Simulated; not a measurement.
# WS2 (layers cut from the bulk crystal): the gap up the ladder of methods

Which level of theory is worth its cost for the gap of WS2 (layers cut from the bulk crystal)?

Main program and level: unnamed code; density functionals, hybrids and G0W0, plane waves, PAW.

**1. The structure**

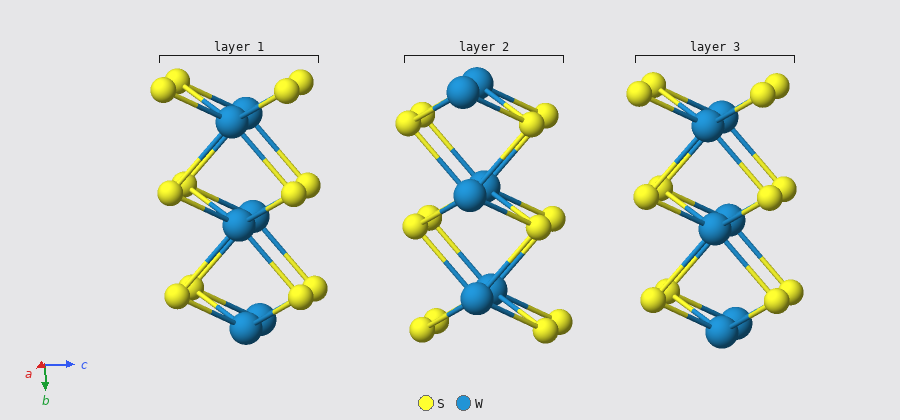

Start, viewed from the side, with the c axis across the page; sulfur yellow, tungsten blue. 2×3×1 cells are drawn.

The cell holds 9 atoms: 6 S and 3 W. Its edges and angles: a = 3.156 Å, b = 3.156 Å, c = 53.800 Å, α = 90.0°, β = 90.0°, γ = 120.0°. It derives from WS2. Regions: layer 1, 3 atoms (2 S and 1 W); layer 2, 3 atoms (2 S and 1 W); layer 3, 3 atoms (2 S and 1 W). Vacuum lies along c.

The structure was relaxed with PBE-D3(BJ). The runs that relaxed it are not among those shown. Spin-orbit coupling is left out unless a step names it. The Coulomb interaction is cut off across the vacuum.

**2. PBE on the 9×9×1 mesh**

The cheap functional maps the bands first; the places of the edges decide which points the dearer methods must see.

This step: DFT, PBE, plane waves, PAW; PAW set soft_1.

Contents of input.yaml:

```yaml
crystal:
  lattice:
    - [3.1561069924, 0.0, 0.0]
    - [-1.5780534962, 2.7332688324, 0.0]
    - [0.0, 0.0, 53.8]
  atoms:
    - { symbol: S, position: [0.6666666667, 0.3333333333, 0.3577893293] }
    - { symbol: W, position: [0.3333333333, 0.6666666667, 0.3870972833] }
    - { symbol: S, position: [0.6666666667, 0.3333333333, 0.4163693837] }
    - { symbol: S, position: [0.3333333333, 0.6666666667, 0.4707397701] }
    - { symbol: W, position: [0.6666666667, 0.3333333333, 0.5] }
    - { symbol: S, position: [0.3333333333, 0.6666666667, 0.5292602299] }
    - { symbol: S, position: [0.6666666667, 0.3333333333, 0.5836306163] }
    - { symbol: W, position: [0.3333333333, 0.6666666667, 0.6129027167] }
    - { symbol: S, position: [0.6666666667, 0.3333333333, 0.6422106707] }
  periodic: [true, true, false]
kpoints:
  mp_grid: { grid: [9, 9, 1] }
  band_path:
    path:
      - [0, 0, 0]
      - [0.5, 0, 0]
      - [0.3333333333333, 0.3333333333333, 0]
      - [0, 0, 0]
    npoints: 10
hamiltonian:
  xc: pbe
  pseudopotentials: { kind: paw, paw: { folder: soft_1 } }
scf:
  occupations: { method: fermi_dirac, width: 0.02 }
  n_extra_bands: 7
output:
  eigenvalues: true
  write_density: true
  write_potential: true
  elf: true
  volumetric_format: npy
```

Launch:

```
$ dft run input.yaml --threads 2 --pin off --max-ram 73728MiB --backend cuda --events-out ev --progress --plain --runs-dir out --devices 1 --max-vram 13GiB
```

Numbers of over 12 decimals in the logs are rounded to 6 here.

Log:

```text
scf.n_extra_bands = 7 over 39 filled bands (N_el = 78.0): the run solves 46 bands
GPUs: using 1 of 1 available (devices: 1).
Engine: dft, x86_64-unknown-linux-gnu
Pseudopotentials: kind: paw
Pseudopotential: S, paw, valence charge 6, recommended cutoff 420 eV (normal), soft_1/S.paw
Pseudopotential: W, paw, valence charge 14, recommended cutoff 420 eV (normal), soft_1/W.paw
Functional definition: PBE
  parameter kappa = 0.804
  parameter beta = 0.066725
  exchange = pbe_x(kappa = kappa, mu = beta*pi^2/3)
  correlation = pbe_c(beta = beta)
device memory: the entry about to start is reckoned to put 4.3 GiB on a device that reports 49.9 GiB free (of which the cap on the GPU budget leaves the run 13.0 GiB)
GPU FFT provider: cuFFT
GPU libraries: cuBLAS 13.8.2, cuFFT 12.4.0, cuSOLVER 12.3.4
Crystal: 9 atoms, lattice volume = 464.105 Å³
Basis set: ecut = 420 eV, 8963 PW (Γ)
Bands: 46, of which v1, the nominal top of the filled ones, is band 39 counted from 1 (38 counted from 0)
Symmetry: 12 space group operations
Space group: P-6m2 (ITA 187), of the structure as read, at distance tolerance 7.7e-5 Å
k-points: 12 of 81 (time reversal used)
Non-local potential: S, projectors of the file, l = 0: 2, l = 1: 2, l = 2: 1
Non-local potential: W, projectors of the file, l = 0: 3, l = 1: 2, l = 2: 2, l = 3: 1
PAW form: soft (Blöchl's): semilocal exchange-correlation on the pseudo side does not see the compensation charge
PAW one-centre angular grid: S, 110 points (default); XC on 64 Gauss nodes
PAW one-centre angular grid: W, 590 points (default); XC on 64 Gauss nodes
Initial density: superposition of atomic densities (neutral atoms: chi_scale 0, normalization atom)
Initial wavefunctions: pseudopotential atomic-orbital guess
GPU buffer pool allocated for 207360 grid points (all kernels)
GPU transforms: local potential and band sums: pruned to the plane-wave sphere, on 24×24×360
Functional: x = pbe(κ = 0.804, μ = 0.219515), c = pbe(β = 0.066725)
SCF iter   1: F=—  HF=-36578.633012 eV  |F-HF|=—  |Δ(HF+E_count)|=         —  Δρ=2.75e-2  dr2=3.93e0  ethr=3.10e-3  ⟨swp⟩=12.5  Hψ=3904  notcnv=0
preconditioner: auto → Resta (q_TF=auto, 2.027 Å⁻¹)  ε∞=3.2  [insulator: Δε(μ)=1.225 eV  Ē_g=8.585 eV  σ=0.020 eV  W_gap=1.00  n_scr=34 (ndim 8)  ℏωp=12.7 eV  f_vac=0.647  D(μ)=0.00/eV (n_scr^D=0)  ε∞_Penn≈3.2  vacuum switching on, ρ_ref=5.3e-3 e/Å³]
SCF iter   2: F=—  HF=-36577.604318 eV  |F-HF|=—  |Δ(HF+E_count)|=    1.03e0  Δρ=1.17e-2  dr2=9.68e-1  ethr=3.10e-3  ⟨swp⟩=3.7  Hψ=1422  notcnv=0  defer=17
SCF iter   3: F=—  HF=-36577.472208 eV  |F-HF|=—  |Δ(HF+E_count)|=   1.32e-1  Δρ=6.99e-3  dr2=2.98e-1  ethr=1.24e-3  ⟨swp⟩=4.1  Hψ=1111  notcnv=0  defer=18
SCF iter   4: F=—  HF=-36577.431445 eV  |F-HF|=—  |Δ(HF+E_count)|=   4.08e-2  Δρ=2.00e-3  dr2=1.60e-2  ethr=3.83e-4  ⟨swp⟩=4.0  Hψ=1323  notcnv=0  defer=18
SCF iter   5: F=—  HF=-36577.431832 eV  |F-HF|=—  |Δ(HF+E_count)|=   3.87e-4  Δρ=4.00e-4  dr2=3.41e-3  ethr=2.05e-5  ⟨swp⟩=4.3  Hψ=1452  notcnv=0  defer=18
SCF iter   6: F=—  HF=-36577.432015 eV  |F-HF|=—  |Δ(HF+E_count)|=   1.83e-4  Δρ=2.60e-4  dr2=2.03e-3  ethr=4.37e-6  ⟨swp⟩=4.0  Hψ=1201  notcnv=0  defer=18
SCF iter   7: F=—  HF=-36577.431885 eV  |F-HF|=—  |Δ(HF+E_count)|=   1.30e-4  Δρ=1.17e-4  dr2=4.99e-4  ethr=2.60e-6  ⟨swp⟩=2.4  Hψ=716  notcnv=0  defer=18
SCF iter   8: F=—  HF=-36577.431845 eV  |F-HF|=—  |Δ(HF+E_count)|=   3.96e-5  Δρ=6.38e-5  dr2=4.22e-5  ethr=6.39e-7  ⟨swp⟩=3.3  Hψ=1032  notcnv=0  defer=18
SCF iter   9: F=—  HF=-36577.432152 eV  |F-HF|=—  |Δ(HF+E_count)|=   3.06e-4  Δρ=3.75e-5  dr2=1.31e-5  ethr=5.41e-8  ⟨swp⟩=3.2  Hψ=1149  notcnv=0  defer=18
SCF iter  10: F=—  HF=-36577.432149 eV  |F-HF|=—  |Δ(HF+E_count)|=   2.40e-6  Δρ=4.62e-6  dr2=1.55e-7  ethr=1.68e-8  ⟨swp⟩=3.5  Hψ=1236  notcnv=0  defer=18
SCF iter  11: F=-36577.432149 eV  HF=-36577.432149 eV  |F-HF|=2.55e-9  |Δ(HF+E_count)|=   7.43e-8  Δρ=1.25e-6  dr2=1.54e-8  ethr=1.28e-10  ⟨swp⟩=17.6  Hψ=2521  notcnv=0
SCF 1 converged in 11 iterations: F = -36577.432149 eV  dr2 = 1.54e-8
[...]
device memory: the entry about to start is reckoned to put 3.0 GiB on a device that reports 49.8 GiB free (of which the cap on the GPU budget leaves the run 13.0 GiB)
NSCF: frozen V_eff on 31 k-points
WARN: The output density's exchange-correlation potential varies sharply where the density is thin. Do not read a vacuum level from v_tot or v_xc, or from such a field of the output density. On a cell that repeats whose density bears no net charge and no dipole along the vacuum's axis use v_es (v_loc + v_h of the components); under efield.dipole_correction with no amplitude use v_es + v_field, which holds any externa [...]
SCF converged after 11 iterations
Free energy (F): -36577.432149 eV
Harris-Foulkes:  -36577.432149 eV  (|F-HF|=2.55e-9)
Internal energy: -36577.432149 eV  (E = F + TS)
E sigma→0 (E₀):  -36577.432149 eV
Fermi energy:    -4.538931 eV
--- Per-component energies (eV) ---
  E_band       = -1867.857621
  E_kinetic    = 1904.516720
  E_local      = -487716.107140  (includes V_loc(G=0)·N_el)
  E_nonlocal   = 131.592301
  E_hartree    = 242774.665603
  E_xc         = -1338.611160
  E_vxc        = -1193.362854  (∫ρ·V_xc dr)
  E_paw        = -29384.169247  (= ΣΔE_a)
  E_vpaw       = -543.867466  (= ΣTr[D̂ρ^β])
  E_aug_tail   = 0.000463  (compensation charges beyond the density's cutoff)
  E_ewald      = 237050.680311
  E_smearing   = -0.000000  (= −TS)
  E_closure    = 0.000000  (closes the sum)
  Σ components = -36577.432149   (vs F -36577.432149, Δ=0.00e0)
--- Band table (eV; the first three rows and the last of 12) ---
  k-point 0: bands = [... 35 lower, -7.0346, -6.1013, -5.4980, -5.1305, -2.7770, -2.7770, -2.7695, -2.7695, ... 3 higher]
  k-point 1: bands = [... 35 lower, -6.7100, -6.1258, -5.7061, -5.5001, -3.0871, -3.0223, -2.9251, -2.9028, ... 3 higher]
  k-point 2: bands = [... 35 lower, -6.9589, -6.4735, -6.3942, -6.3840, -3.6279, -3.3638, -3.1827, -3.0784, ... 3 higher]
  k-point 11: bands = [... 35 lower, -8.0278, -5.7923, -5.7023, -5.6202, -3.7675, -3.7546, -3.7545, -2.9148, ... 3 higher]
```

Run time: 7 s. Hardware: 1 × NVIDIA H100 80GB HBM3 (shared by 6 runs) with 2 threads of AMD EPYC 7R13 (Zen 3), shared host; peak memory 1.1 GiB.

This step gave:

| Item | Value |
| --- | --- |
| filled bands | 39 |
| gap | 1.131 eV |
| valence top at | Γ |
| conduction bottom at | k = (0.167, 0.167, 0.000) |
| least direct gap | 1.853 eV |
| cell height | 53.8 Å |
| thickness between outer atoms | 15.30 Å |
| ionisation potential (top face) | 5.130 eV |
| electron affinity (top face) | 4.000 eV |

The gap is indirect, with the least direct gap 0.72 eV higher.

**3. PBE+SOC on the 9×9×1 mesh**

The many-body steps leave out spin-orbit coupling, so its effect is taken from a two-component run, with twice the bands.

This step: DFT, PBE with spin-orbit coupling, plane waves, PAW; PAW set soft_1.

input.yaml: that of step 2 with these lines changed.

```diff
@@ -20,18 +20,17 @@
     path:
-      - [0, 0, 0]
-      - [0.5, 0, 0]
-      - [0.3333333333333, 0.3333333333333, 0]
-      - [0, 0, 0]
-    npoints: 10
+      - [0.0, 0.0, 0.0]
+      - [0.5, 0.0, 0.0]
+      - [0.3333333333, 0.3333333333, 0.0]
+      - [0.1666666667, 0.1666666667, 0.0]
+    npoints: 1
 hamiltonian:
   xc: pbe
-  pseudopotentials: { kind: paw, paw: { folder: soft_1 } }
+  pseudopotentials: { kind: paw_fr, paw: { folder: soft_1 } }
 scf:
   occupations: { method: fermi_dirac, width: 0.02 }
-  n_extra_bands: 7
+  n_extra_bands: 14
+magnetization:
+  noncollinear: true
+  spin_orbit: true
 output:
   eigenvalues: true
-  write_density: true
-  write_potential: true
-  elf: true
-  volumetric_format: npy
```

Log:

```text
[...]
GPUs: using 1 of 1 available (devices: 1).
[...]
non-collinear run that drives no moment, with spin-orbit: no starting moment large enough to seed its density (crystal.atoms[].spin), no starting occupations that ask for one, no magnetisation constraint and no magnetic field, so the semilocal B_xc is pinned to zero
[...]
GPU FFT provider: cuFFT
GPU libraries: cuBLAS 13.8.2, cuFFT 12.4.0, cuSOLVER 12.3.4
Crystal: 9 atoms, lattice volume = 464.105 Å³
Basis set: ecut = 420 eV, 8963 PW (Γ)
Bands: 92, of which v1, the nominal top of the filled ones, is band 78 counted from 1 (77 counted from 0)
Symmetry: 12 space group operations + 12 with time reversal
[...]
k-points: 12 of 81 (time reversal used)
Projection manifold: j_resolved (fully-relativistic pseudo-atomic orbitals)
[...]
GPU buffer pool allocated for 207360 grid points (all kernels)
[...]
site 4: m = (+0.0000, +0.0000, +0.0000) μB, |m| = 0.0000 μB  (R = 0.99 Å)
  site 5: m = (+0.0000, +0.0000, +0.0000) μB, |m| = 0.0000 μB  (R = 0.99 Å)
  site 6: m = (+0.0000, +0.0000, +0.0000) μB, |m| = 0.0000 μB  (R = 0.99 Å)
  site 7: m = (+0.0000, +0.0000, +0.0000) μB, |m| = 0.0000 μB  (R = 0.99 Å)
  site 8: m = (+0.0000, +0.0000, +0.0000) μB, |m| = 0.0000 μB  (R = 0.99 Å)
Free energy (F): -36651.308127 eV
[...]
Internal energy: -36651.308127 eV  (E = F + TS)
E sigma→0 (E₀):  -36651.308127 eV
Fermi energy:    -4.545713 eV
[...]
--- Band table (eV; the first three rows and the last of 12) ---
  k-point 0: bands = [... 74 lower, -5.4769, -5.4769, -5.1104, -5.1104, -2.8683, -2.8683, -2.8492, -2.8492, ... 10 higher]
  k-point 1: bands = [... 74 lower, -5.6892, -5.6892, -5.4823, -5.4823, -3.1578, -3.1578, -3.1015, -3.1015, ... 10 higher]
  k-point 2: bands = [... 74 lower, -6.3740, -6.3740, -6.3616, -6.3616, -3.6648, -3.6648, -3.4256, -3.4256, ... 10 higher]
  k-point 11: bands = [... 74 lower, -5.9015, -5.4867, -5.4847, -5.4603, -3.8160, -3.8024, -3.7963, -3.7727, ... 10 higher]
[key lines of the parts left out:]
SCF converged after 11 iterations
Magnetization: |M| = 0.0000 μB,  M = (+0.0000, +0.0000, +0.0000) μB
```

It took 10 s on 1 × NVIDIA H100 80GB HBM3 (shared by 6 runs) with 2 threads; peak memory 1.1 GiB.

This step gave:

```yaml
gap: 1.076 eV
valence_top_at: Γ
conduction_bottom_at: k = (0.167, 0.167, 0.000)
least_direct_gap: 1.644 eV
cell_height: 53.8 Å
thickness_between_outer_atoms: 15.30 Å
ionisation_potential_top_face: 5.110 eV
electron_affinity_top_face: 4.034 eV
```

The gap stands −0.05 eV against PBE.

**4. HSE06 on the 9×9×1 mesh**

HSE06 mixes in a quarter of exact exchange at short range. Exchange couples all pairs of k points, which makes a full band path dear, so levels are read on the mesh and at chosen points.

This step: DFT, HSE06, plane waves, PAW; PAW set soft_1.

input.yaml: that of step 3 with these lines changed.

```diff
@@ -26,10 +26,7 @@
 hamiltonian:
-  xc: pbe
-  pseudopotentials: { kind: paw_fr, paw: { folder: soft_1 } }
+  xc: hse06
+  pseudopotentials: { kind: paw, paw: { folder: soft_1 } }
 scf:
-  occupations: { method: fermi_dirac, width: 0.02 }
-  n_extra_bands: 14
-magnetization:
-  noncollinear: true
-  spin_orbit: true
+  occupations: { method: fixed }
+  n_extra_bands: 7
 output:
```

Log:

```text
[...]
GPUs: using 1 of 1 available (devices: 1).
[...]
davidson cushion auto → on  (no smearing: the cushion is to keep the highest requested band from converging to the state above it; pin scf.eigensolver.cushion to override)
[...]
GPU FFT provider: cuFFT
GPU libraries: cuBLAS 13.8.2, cuFFT 12.4.0, cuSOLVER 12.3.4
Crystal: 9 atoms, lattice volume = 464.105 Å³
Basis set: ecut = 420 eV, 8963 PW (Γ)
[...]
k-point 0: bands = [... 35 lower, -7.7274, -6.5711, -5.9321, -5.5135, -2.4666, -2.4666, -2.4565, -2.4565, ... 3 higher]
  k-point 1: bands = [... 35 lower, -7.3687, -6.6131, -6.1689, -5.9222, -2.8339, -2.7625, -2.6462, -2.6421, ... 3 higher]
  k-point 2: bands = [... 35 lower, -7.6578, -7.0077, -6.9250, -6.9084, -3.4266, -3.1431, -2.9529, -2.8380, ... 3 higher]
  k-point 11: bands = [... 35 lower, -8.8586, -6.2012, -6.1053, -6.0164, -3.6758, -3.6625, -3.6624, -2.5930, ... 3 higher]
  the weakly bound empty levels are not read free of the cell's end (exact_exchange)
[key lines of the parts left out:]
Free energy (F): -36583.371613 eV
Fermi energy:    -5.513536 eV
```

The job ended after 89 s (1 × NVIDIA H100 80GB HBM3 (shared by 6 runs) with 2 threads; peak memory 2.4 GiB; 2 min of CPU time).

Numbers from this step:

* gap: 1.672 eV
* valence top at: Γ
* conduction bottom at: k = (0.167, 0.167, 0.000)
* least direct gap: 2.341 eV
* ionisation potential (top face): 5.513 eV
* electron affinity (top face): 3.841 eV

The gap stands +0.54 eV against PBE.

**5. G0W0@PBE, 9×9×1 mesh, 617 empty bands, screening to 70 eV, PAW set soft_1 files**

G0W0 replaces the xc potential by the self-energy, built once from these orbitals. Only a window of levels is corrected, while the sums run over the empty bands that the input names. This step takes PAW set soft_1 files.

This step: G0W0 on PBE, plane waves, PAW; PAW set soft_1.

input.yaml: that of step 4 with these lines changed.

```diff
@@ -18,11 +18,4 @@
   mp_grid: { grid: [9, 9, 1] }
-  band_path:
-    path:
-      - [0.0, 0.0, 0.0]
-      - [0.5, 0.0, 0.0]
-      - [0.3333333333, 0.3333333333, 0.0]
-      - [0.1666666667, 0.1666666667, 0.0]
-    npoints: 1
 hamiltonian:
-  xc: hse06
+  xc: pbe
   pseudopotentials: { kind: paw, paw: { folder: soft_1 } }
@@ -30,4 +23,8 @@
   occupations: { method: fixed }
-  n_extra_bands: 7
-output:
-  eigenvalues: true
+  convergence: { dr2_threshold: 1.0e-10 }
+gw:
+  n_empty_bands: 617
+  ecut_chi: 70.0
+  qp_bands: [v3, c3]
+  qp_kpoints: band_edges
+  screening: { model: contour_deformation }
```

Log:

```text
GPUs: using 1 of 1 available (devices: 1).
[...]
GPU FFT provider: cuFFT
GPU libraries: cuBLAS 13.8.2, cuFFT 12.4.0, cuSOLVER 12.3.4
Crystal: 9 atoms, lattice volume = 464.105 Å³
Basis set: ecut = 420 eV, 8963 PW (Γ)
Bands: 48, of which v1, the nominal top of the filled ones, is band 39 counted from 1 (38 counted from 0)
[... 1 set-up line as in the run before ...]
[...]
k-points: 12 of 81 (time reversal used)
[...]
1    38     -5.7060   -19.0434     1.0869   -17.8744  0.7504    -5.7883    -5.7881  root
[...]
11    39     -5.6202   -18.9641     0.5771   -18.3543  0.7547    -5.6529    -5.6529  root
    11    40     -3.7674   -15.8481    -3.5104   -19.9093  0.7571    -3.2118    -3.2166  root
    11    41     -3.7546   -15.8442    -3.4989   -19.9141  0.7530    -3.1780    -3.1836  root
    11    42     -3.7545   -15.8476    -3.4989   -19.9176  0.7530    -3.1778    -3.1834  root
[key lines of the parts left out:]
SCF converged after 14 iterations
Free energy (F): -36577.432149 eV
Fermi energy:    -5.130418 eV
```

Elapsed: 1.9 min, on 1 × NVIDIA H100 80GB HBM3 (shared by 6 runs) with 2 threads; peak memory 3.4 GiB.

This step gave:

```yaml
bands_summed: 656
plane_waves_in_the_screening_matrix: 601
g0w0_gap_on_the_mesh: 1.718 eV
k_of_the_valence_top: 0, 0, 0
k_of_the_conduction_bottom: 0.1111, 0.2222, 0
starting_gap_on_the_mesh: 1.233 eV
least_direct_g0w0_gap_on_the_computed_points: 2.436 eV
```

The gap on the mesh goes from 1.23 eV to 1.72 eV, a correction of +0.49 eV. Between the two edge states, bare exchange in place of the xc potential would open the gap by 4.72 eV, and correlation takes back 4.23 eV. The start differs from the 1.13 eV found before because this mesh misses an edge.

**6. Gap and cost by level**

Times are wall times on 1 × NVIDIA H100 80GB HBM3 (shared by 6 runs) with 2 threads of AMD EPYC 7R13 (Zen 3), shared host, good to a factor of about two. G0W0 rows are gaps on the mesh, lowered by the amount that the mesh misses the start's edges, a rough step that assumes the same correction there, and left as they are where G0W0 moved an edge. Each GW time includes its own self-consistent start, and the row with a band path holds that path's cost.

```csv
level,mesh,"empty bands, cutoff",gap (eV),least direct gap (eV),time
PBE,9×9×1,-,1.13,1.85,7 s
PBE+SOC,9×9×1,-,1.08,1.64,10 s
HSE06,9×9×1,-,1.67,2.34,89 s
G0W0@PBE,9×9×1,"617, 70 eV",1.62,-,1.9 min
```

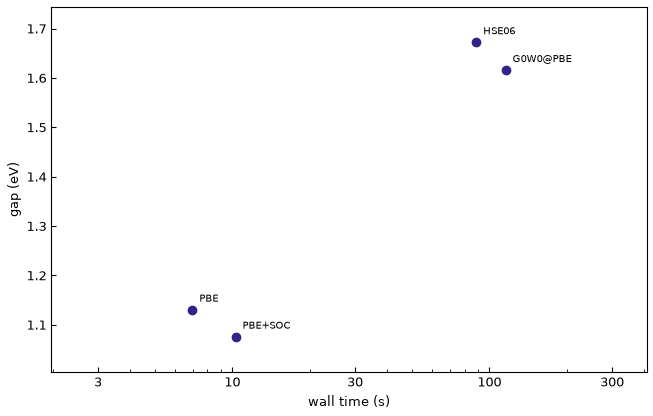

Gap against wall time for each level.

**7. Outcome**

```json
{
  "PBE": "1.13 eV",
  "PBE+SOC": "1.08 eV",
  "HSE06": "1.67 eV",
  "G0W0@PBE": "1.62 eV (656 bands)",
  "how G0W0 is read": "gap on the mesh, lowered by the amount that the mesh misses the start's edges, a rough step that assumes the same correction there",
  "known limits": "not at the basis limit; coarse mesh for a sheet; no spin-orbit coupling"
}
```

What this shows: The lowest rung within 0.25 eV of G0W0@PBE is HSE06 (1.67 eV). Of the functionals, HSE06 lies nearest G0W0@PBE (+0.06 eV). Spin-orbit coupling changes the PBE gap by −0.05 eV; only rows marked SOC hold it. Bands and cutoff are finite, so the gap is not at the basis limit. The miss can reach some tenths of an eV and take either sign; the mesh is an error of its own. The mesh in the plane is coarse for a sheet; gap and any exciton binding can still move on denser ones.

[Paths, hosts, dates, memory and timing lines, banners, echoed tables and standing remarks are left out of the program output.]

[Logs are printed without paths, hosts, clocks, repeated set-up lines and the standing remarks that a program may print on its own settings, such as how far it seeks lower states.]

[Runs of the session that timed out or met a known fault of the program may be left out.]

[Cells called generated may have been cut or substituted from an entry of the Crystallography Open Database or the Materials Project.]

[Hosts, paths, dates, database ids (printed as entryN), source tags and the programs' standing remarks are cut or masked in the printed files.]
